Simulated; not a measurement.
The input:

```
crystal:
  lattice:
    - [3.131544375, 0.0, 0.0]
    - [0.0, 3.131544375, 0.0]
    - [0.0, 0.0, 3.131544375]
  atoms:
    - { symbol: "N", position: [0.125, 0.125, 0.125] }
    - { symbol: "N", position: [0.375, 0.875, 0.625] }
    - { symbol: "N", position: [0.625, 0.375, 0.875] }
    - { symbol: "N", position: [0.875, 0.625, 0.375] }
basis:
  ecutwfc: 420
kpoints:
  mp_grid: { grid: [14, 14, 14] }
  band_path:
    path:
      - [[0.0, 0.0, 0.0], [0.0, 0.5, 0.0], [0.5, 0.5, 0.0], [0.0, 0.0, 0.0], [0.5, 0.5, 0.5], [0.0, 0.5, 0.0]]
      - [[0.5, 0.5, 0.5], [0.5, 0.5, 0.0]]
    npoints: 14
hamiltonian:
  xc: pbe
scf:
  occupations: { method: gaussian, width: 0.1 }
output:
  forces: true
  stress: true
  eigenvalues: true
  populations: true
  dos: { projected: true, de: 0.02, nscf_kmesh: { grid: [21, 21, 21] } }
  bader: true
```

What does the calculation give for the electronic structure? The path is Γ–X–M–Γ–R–X|R–M.

A metal: 4 bands cross the Fermi level along this path. Bands cross the Fermi level on every line of the path. The density of states at the Fermi level is about 1.1 per eV and cell (mean within 0.25 eV), or 0.28 per atom. By projected weight, the states within 0.3 eV of the Fermi level are N 2p (85 %) and N 2s (15 %).

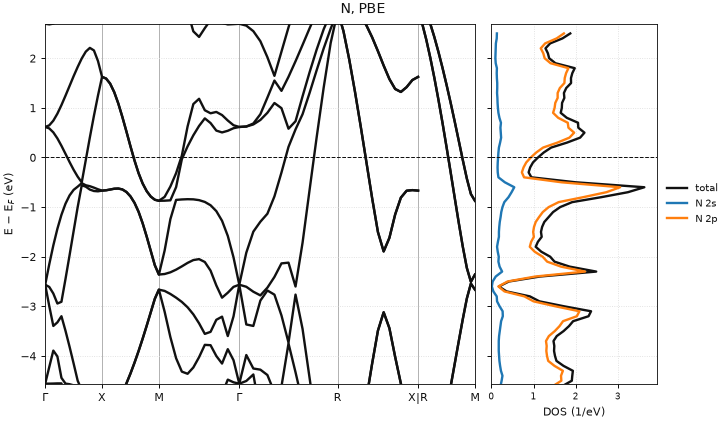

Band structure and density of states. Energies are counted from the Fermi level. The partial curves are projected on Löwdin-orthogonalised atomic shells.

Run time: the PBE single point behind this (4 atoms in its input) took 41 s (wall time) on one thread (processor not recorded). The program was a development build.
